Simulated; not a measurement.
**Which settings matter for the resistivity of GeRh (Pnma)**

Wanted: the sensitivity of the electron–phonon results for GeRh (Pnma) to each numerical setting, wrong inputs included. The first relaxation steps of the session are not shown, so no cell shown is the starting entry, unless a step says so.

Main program and level: unnamed code; DFT LDA, scalar-relativistic, plane waves, PAW; PAW set soft_1.

**Measured values to reproduce.**

For RhGe (polycrystalline, solid-state reaction), “Strong Electron-Phonon Coupling Superconductivity Induced by a Low-lying Phonon in IrGe” (2018, arxiv:1803.07238) gives, by low-temperature specific heat fit below 6 K: Sommerfeld coefficient γ (normal-state electronic coefficient, per mol formula unit) 3.55 mJ/(mol K²).

## Step 1: The cell after earlier relaxation steps

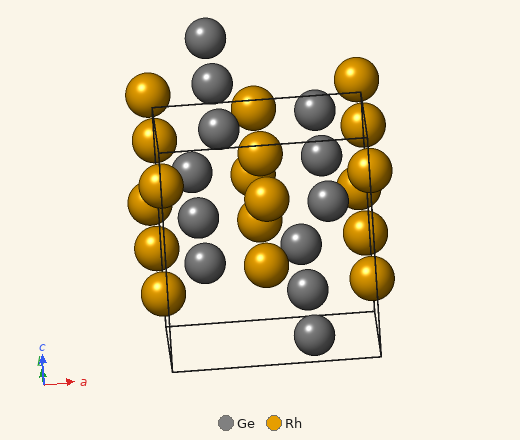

The starting structure, seen slightly off an axis (germanium grey, rhodium orange). 1×3×1 cells are drawn. Some periodic images of atoms are drawn too.

## Step 2: Tight relaxation

Residual forces and stress shift phonon frequencies, so the cell is relaxed again, with tight thresholds and the mesh and smearing of this input. Earlier relaxation steps are not shown.

Input file input.yaml:

```yaml
crystal:
  lattice:
    - [5.58513756, 0.0, 0.0]
    - [0.0, 3.3143439869, 0.0]
    - [0.0, 0.0, 6.3034353653]
  atoms:
    - { symbol: Ge, position: [0.8074285695, 0.75, 0.5683816157] }
    - { symbol: Ge, position: [0.1925714305, 0.25, 0.4316183843] }
    - { symbol: Ge, position: [0.6925714305, 0.25, 0.0683816157] }
    - { symbol: Ge, position: [0.3074285695, 0.75, 0.9316183843] }
    - { symbol: Rh, position: [0.9937286244, 0.75, 0.2023718313] }
    - { symbol: Rh, position: [0.0062713756, 0.25, 0.7976281687] }
    - { symbol: Rh, position: [0.5062713756, 0.25, 0.7023718313] }
    - { symbol: Rh, position: [0.4937286244, 0.75, 0.2976281687] }
kpoints:
  mp_grid: { grid: [6, 8, 4] }
hamiltonian:
  xc: lda
  pseudopotentials: { kind: paw, paw: { folder: soft_1 }, xc_functional: pbe }
scf:
  occupations: { method: methfessel_paxton, width: 0.2 }
output:
  forces: true
  stress: true
  eigenvalues: true
relax:
  adjacent_minimum: "off"
  f_tol: 0.001
  max_steps: 60
  cell: { stress_tol: 0.01 }
```

Command:

```
> dft run input.yaml --threads 8 --pin off --max-ram 20480MiB --backend cpu --events-out ev --progress --plain --runs-dir out
```

Numbers of over 12 decimals in the logs are rounded to 6 here.

The program printed:

```text
[the first part of the log is left out]
  atom   2  Ge    -0.00064620     0.00000000    -0.00001291
  atom   3  Ge    -0.00064620     0.00000000     0.00001291
  atom   4  Ge     0.00064620     0.00000000    -0.00001291
  atom   5  Rh    -0.00010045     0.00000000    -0.00068093
  atom   6  Rh     0.00010045     0.00000000     0.00068093
  atom   7  Rh     0.00010045     0.00000000    -0.00068093
  atom   8  Rh    -0.00010045     0.00000000     0.00068093
  max |Σ_I F_I| component: 1.08e-19 eV/Å
--- Stress (GPa, compression-positive) ---
       -0.001276       0.000000       0.000000
        0.000000      -0.002169       0.000000
        0.000000       0.000000       0.009188
  P = ⅓ Tr σ = 0.0019 GPa (0.019 kbar)
--- Band table (eV; the first three rows and the last of 60) ---
  k-point 0: bands = ["-60.8775", "-60.8699", "-60.8590", "-60.8514", "-29.0617", "-29.0490", "-28.9151", "-28.9063", "-28.8545", "-28.8347", "-28.8256", "-28.8109", "-28.8024", "-28.7804", "-28.7761", "-28.7538", "-7.2421", "-7.2374", "-7.2242", "-7.2115", "-7.1816", "-7.1808", "-7.1742", "-7.1656", "-7.1648", "-7.1625", "-7.1531", "-7.1518", "-7.1499", "-7.1463", "-7.1432", "-7.1387", "-7.1301", "-7.1277", "-7.1274 [...]
  k-point 1: bands = ["-60.8767", "-60.8715", "-60.8574", "-60.8523", "-29.0599", "-29.0509", "-28.9126", "-28.9063", "-28.8528", "-28.8399", "-28.8225", "-28.8130", "-28.8005", "-28.7875", "-28.7689", "-28.7557", "-7.2412", "-7.2378", "-7.2224", "-7.2134", "-7.1805", "-7.1802", "-7.1719", "-7.1666", "-7.1645", "-7.1610", "-7.1548", "-7.1541", "-7.1520", "-7.1472", "-7.1425", "-7.1374", "-7.1304", "-7.1289", "-7.1246 [...]
  k-point 2: bands = ["-60.8744", "-60.8744", "-60.8545", "-60.8545", "-29.0554", "-29.0554", "-28.9081", "-28.9081", "-28.8476", "-28.8476", "-28.8177", "-28.8177", "-28.7952", "-28.7952", "-28.7612", "-28.7612", "-7.2392", "-7.2392", "-7.2179", "-7.2179", "-7.1794", "-7.1794", "-7.1688", "-7.1688", "-7.1609", "-7.1609", "-7.1571", "-7.1571", "-7.1518", "-7.1518", "-7.1385", "-7.1385", "-7.1305", "-7.1305", "-7.1192 [...]
  k-point 59: bands = ["-60.8623", "-60.8623", "-60.8623", "-60.8623", "-28.9534", "-28.9534", "-28.9534", "-28.9534", "-28.8696", "-28.8696", "-28.8696", "-28.8696", "-28.8059", "-28.8059", "-28.8059", "-28.8059", "-7.2249", "-7.2249", "-7.2249", "-7.2249", "-7.1692", "-7.1692", "-7.1692", "-7.1692", "-7.1548", "-7.1548", "-7.1548", "-7.1548", "-7.1378", "-7.1378", "-7.1378", "-7.1378", "-7.1205", "-7.1205", "-7.120 [...]
--- Relaxed structure (3 steps of the walk, 3 accepted, 1 SCFs on fresh bases) ---
  F+E_penalty+E_count = -41982.37001297 eV   max|allowed force component| = 6.809e-4 eV/Å   (the final SCF, on the basis selected at the relaxed cell)
  cell:  # Å, volume = 116.7003 Å³
    - [5.583555, 0.0, 0.0]
    - [0.0, 3.317023, 0.0]
    - [0.0, 0.0, 6.301047]
  atoms:
    - { symbol: Ge, position: [0.807370, 0.75, 0.568514] }
    - { symbol: Ge, position: [0.192630, 0.25, 0.431486] }
    - { symbol: Ge, position: [0.692630, 0.25, 0.068514] }
    - { symbol: Ge, position: [0.307370, 0.75, 0.931486] }
    - { symbol: Rh, position: [0.993685, 0.75, 0.202497] }
    - { symbol: Rh, position: [0.00631465, 0.25, 0.797503] }
    - { symbol: Rh, position: [0.506315, 0.25, 0.702497] }
    - { symbol: Rh, position: [0.493685, 0.75, 0.297503] }
```

Elapsed: 14 s, on 8 threads of Arm Neoverse V2, shared host; peak memory 0.92 GiB.

Little changed from the start: no atom moved by 0.005 Å and no cell edge by 0.1 %.

This step gave:

| Quantity | Value |
| --- | --- |
| pressure | 0.001915 GPa |
| volume per atom | 14.59 Å³/atom |
| metallic on mesh | yes |
| gap on the k-mesh | 0 eV |

The largest force is now 6.8e-4 eV/Å and the largest stress component 0.0092 GPa, small enough for phonons.

## Step 3: Resistivity: k mesh 6×10×5

The k mesh carries the ground state and the response; it alone departs from the middle rung (q 2×2×1, k 4×6×4, scattering 8×12×8, Methfessel–Paxton 0.2 eV or Gaussian 0.15 eV for a magnet, default cutoff).

Input file input.yaml:

```yaml
crystal:
  lattice:
    - [5.583555211, 0.0, 0.0]
    - [0.0, 3.3170232421, 0.0]
    - [0.0, 0.0, 6.3010466625]
  atoms:
    - { symbol: Ge, position: [0.8073698387, 0.75, 0.568514045] }
    - { symbol: Ge, position: [0.1926301613, 0.25, 0.431485955] }
    - { symbol: Ge, position: [0.6926301613, 0.25, 0.068514045] }
    - { symbol: Ge, position: [0.3073698387, 0.75, 0.931485955] }
    - { symbol: Rh, position: [0.9936853515, 0.75, 0.2024967027] }
    - { symbol: Rh, position: [0.0063146485, 0.25, 0.7975032973] }
    - { symbol: Rh, position: [0.5063146485, 0.25, 0.7024967027] }
    - { symbol: Rh, position: [0.4936853515, 0.75, 0.2975032973] }
kpoints:
  mp_grid: { grid: [6, 10, 5] }
hamiltonian:
  xc: lda
  pseudopotentials: { kind: paw, paw: { folder: soft_1 }, xc_functional: pbe }
scf:
  occupations: { method: methfessel_paxton, width: 0.2 }
output:
  eigenvalues: true
phonons:
  method: dfpt
  qmesh: [2, 2, 1]
  temperatures: { t_max: 1000, t_step: 50 }
  qpath:
    path:
      - [[0.0, 0.0, 0.0], [0.5, 0.0, 0.0], [0.5, 0.5, 0.0], [0.0, 0.5, 0.0], [0.0, 0.0, 0.0], [0.0, 0.0, 0.5], [0.5, 0.0, 0.5], [0.5, 0.5, 0.5], [0.0, 0.5, 0.5], [0.0, 0.0, 0.5]]
      - [[0.5, 0.0, 0.0], [0.5, 0.0, 0.5]]
      - [[0.0, 0.5, 0.0], [0.0, 0.5, 0.5]]
      - [[0.5, 0.5, 0.0], [0.5, 0.5, 0.5]]
    npoints: 10
  electrical_resistivity:
    mesh: [8, 12, 8]
    temperatures: [20.0, 50.0, 80.0, 100.0, 150.0, 200.0, 273.0, 300.0, 400.0, 500.0, 600.0, 800.0]
  superconductivity: { mesh: [8, 12, 8], eliashberg_equations: false }
```

The program printed:

```text
[...]
Crystal: 8 atoms, lattice volume = 116.700 Å³
Basis set: ecut = 420 eV, 2277 PW (Γ), exchange–correlation on 80×48×96 points (8 copies of the dense FFT grid, shifted against one another)
Bands: 75, of which v1, the nominal top of the filled ones, is band 62 counted from 1 (61 counted from 0)
Symmetry: 8 space group operations
k-points: 72 of 300
[...]
SCF iter   1: F=—  HF=-41986.351465 eV  |F-HF|=—  |Δ(HF+E_count)|=         —  Δρ=1.19e-1  dr2=2.00e1  ethr=3.10e-3  ⟨swp⟩=5.1  Hψ=17384  notcnv=0
[...]
SCF iter  12: F=-41982.351097 eV  HF=-41982.351097 eV  |F-HF|=7.28e-12  |Δ(HF+E_count)|=  7.28e-12  S|Δr|=    0.00e0  Δρ=5.66e-8  dr2=3.83e-12  ethr=1.00e-12  ⟨swp⟩=10.8  Hψ=25783  notcnv=0
SCF 1 converged in 12 iterations: F = -41982.351097 eV  dr2 = 3.83e-12
[...]
phonons: the bands overlap, so this run is a metal and interpolates without the dipole-dipole term. If the crystal is really an insulator or semiconductor, its LO-TO splitting is missing
NSCF: frozen V_eff on 72 k-points
WARN: eigensolver did not converge (k=3): 1 band(s) unlocked after 20 sweeps at ethr=3.22e-12 eV (storage-precision floor; scheduled 1.00e-12 eV) (lowest unlocked band 74, counted from 0; max residual 4.00e-6 eV among the unlocked bands, 4.00e-6 eV over every band; other slots of this pass that fall short are told together in one closing line; warning suppressed until the next SCF loop or pass starts)
[...]
DFPT response loops at q = (0, 0, 0) (fractional): preconditioner auto → Kerker (q_TF=auto, 2.756 Å⁻¹) (partly filled bands, converged f_vac=0.000); β = 1.00, the filter's whole step (`scf.mixing.beta` (0.50) is not read by the response loops under this deck's `scf.mixing.preconditioner`; to damp them name `kerker` or `kerker_dos`, under which they read `scf.mixing.beta`, and type it under 1.00, their step now; both keys bind the ground state too); Broyden in place of MSR1
[...]
SCF iter   1: F=—  HF=-41986.351465 eV  |F-HF|=—  |Δ(HF+E_count)|=         —  Δρ=1.19e-1  dr2=2.00e1  ethr=3.10e-3  ⟨swp⟩=5.1  Hψ=17384  notcnv=0
[...]
SCF iter  12: F=-41982.351097 eV  HF=-41982.351097 eV  |F-HF|=0.00e0  |Δ(HF+E_count)|=  7.28e-12  S|Δr|=    0.00e0  Δρ=5.67e-8  dr2=3.84e-12  ethr=1.00e-12  ⟨swp⟩=3.0  Hψ=11906  notcnv=0
SCF 2 converged in 12 iterations: F = -41982.351097 eV  dr2 = 3.84e-12
[...]
SCF converged after 12 iterations
Stability not checked: this state was not tested for a lower state beside it, because cold or Methfessel-Paxton smearing, or corrected tetrahedra, fill the levels in a way that the test cannot read (fill_not_monotonic; see scf.lower_state_search)
Free energy (F): -41982.351097 eV
[...]
Internal energy: -41982.354679 eV  (E = F + TS)
E sigma→0 (E₀):  -41982.351993 eV
Entropy (-TS):   0.003582 eV (0.448 meV/atom)
Fermi energy:    17.252673 eV
Step filling:    the computed levels leave a gap of 0.0038 eV = 0.0 smearing widths at the electron count; against every level under it full and every level over it empty, smearing changes F+E_penalty+E_count by +0.369 meV and its σ→0 estimate by -0.527 meV
[...]
--- Band table (eV; the first three rows and the last of 72) ---
  k-point 0: bands = [... 58 lower, 15.9695, 16.1546, 16.2492, 16.9764, 17.8603, 18.3395, 19.7606, 19.9894, ... 9 higher]
  k-point 1: bands = [... 58 lower, 16.1036, 16.1629, 16.2297, 16.6884, 17.9628, 18.8491, 19.8082, 20.0212, ... 9 higher]
  k-point 2: bands = [... 58 lower, 16.1071, 16.1741, 16.2690, 16.5086, 18.3128, 19.0103, 19.8955, 20.6881, ... 9 higher]
  k-point 71: bands = [... 58 lower, 16.0795, 16.0795, 16.9062, 16.9062, 16.9062, 16.9062, 20.6696, 20.6696, ... 9 higher]
--- Phonons (Γ-DFPT): 6 representative perturbations + reference (Σ response iterations 31) ---
  ASR residual: 2.510e-5 → 0.000e0 eV/Å²; symmetrization residual: 4.792e-7 eV/Å²
  ASR residual per site (eV/Å²): 6.45e-6 6.45e-6 6.45e-6 6.45e-6 2.51e-5 2.51e-5 2.51e-5 2.51e-5
  Γ frequencies (cm⁻¹): 0.00 0.00 0.00 92.72 128.74 129.77 140.17 148.43 155.42 159.57 162.23 183.56 195.29 197.38 200.61 205.26 210.40 221.93 241.07 245.49 247.36 253.66 267.96 268.70
--- Phonons (arbitrary-q DFPT): 4 irreducible q on the 2×2×1 mesh ---
  q = [0.0000, 0.0000, 0.0000] (star 1, of the zone-centre solve; hermiticity 6.34e-8, symmetrization 1.21e-13): -0.00 -0.00 -0.00 92.72 128.74 129.77 140.17 148.43 155.42 159.57 162.23 183.56 195.29 197.38 200.61 205.26 210.40 221.93 241.07 245.49 247.36 253.66 267.96 268.70
  q = [0.0000, -0.5000, 0.0000] (star 1, 6 solved perturbations on 96 of 300 k-point pairs; hermiticity 8.14e-8, symmetrization 1.27e-11): 81.77 81.77 94.42 94.42 126.99 126.99 130.67 130.67 152.93 152.93 162.26 162.26 191.50 191.50 208.37 208.37 240.84 240.84 250.05 250.05 256.47 256.47 273.56 273.56
[...]
sum rule: each row above includes the acoustic sum rule's correction from the zone centre's row sums; it moved no ω² by more than (0.26 cm⁻¹)²
  mesh force constants: q→R imaginary residual 0.00e0; ASR residual 2.510e-5 → 0.000e0 eV/Å²; symmetrization residual 1.074e-14 eV/Å²
  interpolated dispersion: 124 rows × 24 modes
  density of states and harmonic sums: on the 12×20×10 q-mesh, interpolated from the force constants of a 2×2×1 supercell (no non-analytic term)
  largest difference from the sums on the solved wave vectors: F 1.57e-1 eV, S 2.22e-4 and C_V 6.45e-5 eV/K
  zero-point energy: 0.266072 eV/cell   skipped modes (ω ≤ 0): 3   left out of the sums: 5.21e-5 of the cell's modes: C_V's classical limit lies that fraction below 3 k_B per atom; for a crystal, a wire or a layer, F and S can be off by more, and a phonons.interpolated_qmesh denser along its periods is the remedy for the sampling
--- Electrical resistivity: potentials and phonons of a 2×2×1 supercell ---
  scattering by harmonic phonons alone, with no dipole-dipole term; scattering by other electrons, impurities, surfaces and spin disorder is left out, and so is spin–orbit coupling
  the resistivity is that of a variational response, whose dependence on the energy is improved iteratively
  at the Fermi level of each mesh (of a tensor a third of its trace):
           mesh   spin    states/(eV spin)  plasma energy (eV)         λ      λ_tr    ħω_log (meV)
         8×12×8                     1.8890              4.3142    0.5128    0.5425          13.513
          4×6×4                     1.7299              3.8627    0.4581    0.5210          13.706
  resistivity on the deck's mesh, µΩ·cm:
     T (K)       trace/3  mesh converged            xx            yy            zz    lowest order   relaxation time
     20.00     1.8055e-1              no     3.0203e-1     4.6904e-2     1.9270e-1       3.6177e-1         1.8083e-1
     50.00      3.2713e0              no      5.4129e0      1.0068e0      3.3942e0        4.3222e0          3.1911e0
     80.00      8.3971e0              no      1.3973e1      2.6728e0      8.5455e0        9.9994e0          8.2026e0
    100.00      1.2189e1              no      2.0357e1      3.8863e0      1.2323e1        1.4047e1          1.1923e1
    150.00      2.1771e1              no      3.6562e1      6.9271e0      2.1823e1        2.4214e1          2.1341e1
    200.00      3.1114e1              no      5.2404e1      9.8941e0      3.1045e1        3.4203e1          3.0529e1
    273.00      4.4441e1              no      7.5048e1      1.4140e1      4.4136e1        4.8569e1          4.3630e1
    300.00      4.9327e1              no      8.3365e1      1.5697e1      4.8918e1        5.3856e1          4.8432e1
    400.00      6.7396e1              no      1.1422e2      2.1441e1      6.6524e1        7.3485e1          6.6187e1
    500.00      8.5592e1              no      1.4546e2      2.7180e1      8.4137e1        9.3361e1          8.4066e1
    600.00      1.0400e2              no      1.7723e2      3.2938e1      1.0184e2        1.1359e2          1.0216e2
    800.00      1.4152e2              no      2.4239e2      4.4557e1      1.3760e2        1.5525e2          1.3902e2
  mean free path at 20 K (of a tensor a third of its trace): 1882 nm by what each carries, 1139 by the Fermi surface alone
  Hall coefficient in a weak field at 20 K (a third of the trace): 5.750e-10 m³/C (how far it moves between the two finest meshes is not known); by each state's relaxation time: 5.690e-10 m³/C; by a constant relaxation time: 1.600e-10 m³/C
[...]
the resistivity times a path that all electrons share, by the Fermi surface of the deck's mesh alone (a third of the trace): 1.809e-15 Ω·m²
  not converged in the mesh (λ; λ_tr; the resistivity at 20 K by 41.55 %; the resistivity at 50 K by 42.13 %; the resistivity at 80 K by 38.90 %; the resistivity at 100 K by 37.83 %; the resistivity at 150 K by 36.41 %; the resistivity at 200 K by 35.49 %; the resistivity at 273 K by 34.26 %; the resistivity at 300 K by 33.80 %; the resistivity at 400 K by 32.02 %; the resistivity at 500 K by 30.15 %; the resistivity [...]
  vibrations of 4 cells: unjudged by the run; compare a larger repeat
  the changes of the potential over all sites missed a rigid shift's by 0.00 % (the site terms' by 0.03 %)
  between the force constants' wavevectors the phonons are obtained by Fourier interpolation alone: along a vector of fewer than three repeats the shortest translation of the supercell is 6.301 Å, and under 7.500 Å the phonon self-energy is left out by default: enlarge phonons.supercell (under dfpt, phonons.qmesh)
--- Superconductivity: potentials and phonons of a 2×2×1 supercell ---
  pairing by harmonic phonons, in the closed forms alone; spin fluctuations are left out, and so is spin–orbit coupling
           mesh         λ    ħω_log (meV)  μ* declared at (meV)
         8×12×8    0.5128          13.513               17.339
          4×6×4    0.4581          13.706               17.580
  λ by the species' shares of the modes' patterns: Ge 0.2029, Rh 0.3099
  transition temperature on the deck's mesh (K), isotropic and anisotropic, restricted to the Fermi surface (FSR) and over the full bandwidth (FBW), and the last with the density of states resolved in a narrower window:
        μ*   McMillan   Allen–Dynes      iso. FSR      iso. FBW    aniso. FSR    aniso. FBW  narrow window
      0.08      2.747         2.821             -             -             -             -              -
      0.10      2.103         2.154             -             -             -             -              -
      0.12      1.547         1.582             -             -             -             -              -
      0.13      1.304         1.332             -             -             -             -              -
      0.14      1.084         1.106             -             -             -             -              -
      0.16      0.713         0.727             -             -             -             -              -
      0.20      0.237         0.241             -             -             -             -              -
  not judged without the Eliashberg equations: between neighbouring meshes, the two finest first, λ moves by 10.67 %
  vibrations of 4 cells: unjudged by the run; compare a larger repeat
[...]
```

It took 9.6 min on 8 threads; peak memory 2.7 GiB; 72 min of CPU time.

Reading the cycles: dr2 is the Hartree energy of the density residual (eV), the measure of convergence; HF is the Harris–Foulkes estimate of the energy, which meets the free energy F at convergence.

This step gave:

| Property | Result |
| --- | --- |
| zero point energy | 0.2661 eV/cell |
| share of imaginary modes in the plain interpolation between solved wavevectors | 0 |
| highest frequency, solved or plainly interpolated | 273.6 cm⁻¹ |
| Debye temperature (second moment) | 351 K |
| resistivity at 300 K | 49.33 μΩ cm, mean of the axes |
| coupling constant λ | 0.5128 |
| density of states at the Fermi level | 1.889 states/eV a spin and cell |
| log mean phonon energy ħω_log | 13.51 meV |
| transport coupling constant λ_tr | 0.5307, 0.5269, 0.5698 (xx, yy, zz) |
| Drude plasma energy | 2.603, 6.017, 3.586 eV (xx, yy, zz) |
| resistivity times mean free path | 29.34, 7.13, 17.81 × 10⁻¹⁶ Ω m² (xx, yy, zz) |
| second-moment phonon energy ħω₂ | 17.34 meV |

Solved on the 2×2×1 mesh alone; all other wavevectors are interpolated, and an axis with one point has no dispersion of its own. The phonon branches at the labelled points (cm⁻¹):

| point | branch 1 | branch 2 | branch 3 | branch 4 | branch 21 | branch 22 | branch 23 | branch 24 |
| --- | --- | --- | --- | --- | --- | --- | --- | --- |
| Γ | 0 | 0 | 0 | 93 | 247 | 254 | 268 | 269 |
| X | 88 | 88 | 94 | 94 | 256 | 256 | 258 | 258 |
| S | 63 | 63 | 63 | 63 | 256 | 256 | 256 | 256 |
| Y | 82 | 82 | 94 | 94 | 256 | 256 | 274 | 274 |
| Γ | 0 | 0 | 0 | 93 | 247 | 254 | 268 | 269 |
| Z | 61 | 61 | 78 | 78 | 251 | 251 | 271 | 271 |
| U | 101 | 101 | 105 | 105 | 254 | 254 | 262 | 262 |
| R | 64 | 64 | 64 | 64 | 255 | 255 | 255 | 255 |
| T | 52 | 52 | 86 | 86 | 257 | 257 | 272 | 272 |
| Z | 61 | 61 | 78 | 78 | 251 | 251 | 271 | 271 |
| jump to X | 88 | 88 | 94 | 94 | 256 | 256 | 258 | 258 |
| U | 101 | 101 | 105 | 105 | 254 | 254 | 262 | 262 |
| jump to Y | 82 | 82 | 94 | 94 | 256 | 256 | 274 | 274 |
| T | 52 | 52 | 86 | 86 | 257 | 257 | 272 | 272 |
| jump to S | 63 | 63 | 63 | 63 | 256 | 256 | 256 | 256 |
| R | 64 | 64 | 64 | 64 | 255 | 255 | 255 | 255 |

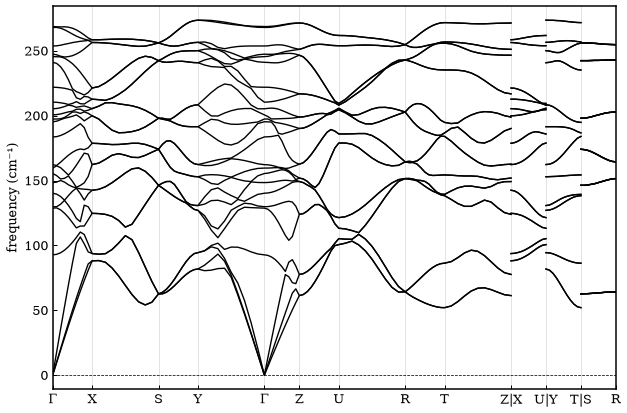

Phonon branches along the path.

(Continued in part 2 of 5.)

[Logs are printed without paths, hosts, clocks, repeated set-up lines and the standing remarks that a program may print on its own settings, such as how far it seeks lower states.]

[Hosts, paths, dates, database ids (printed as entryN), source tags and the programs' standing remarks are cut or masked in the printed files.]
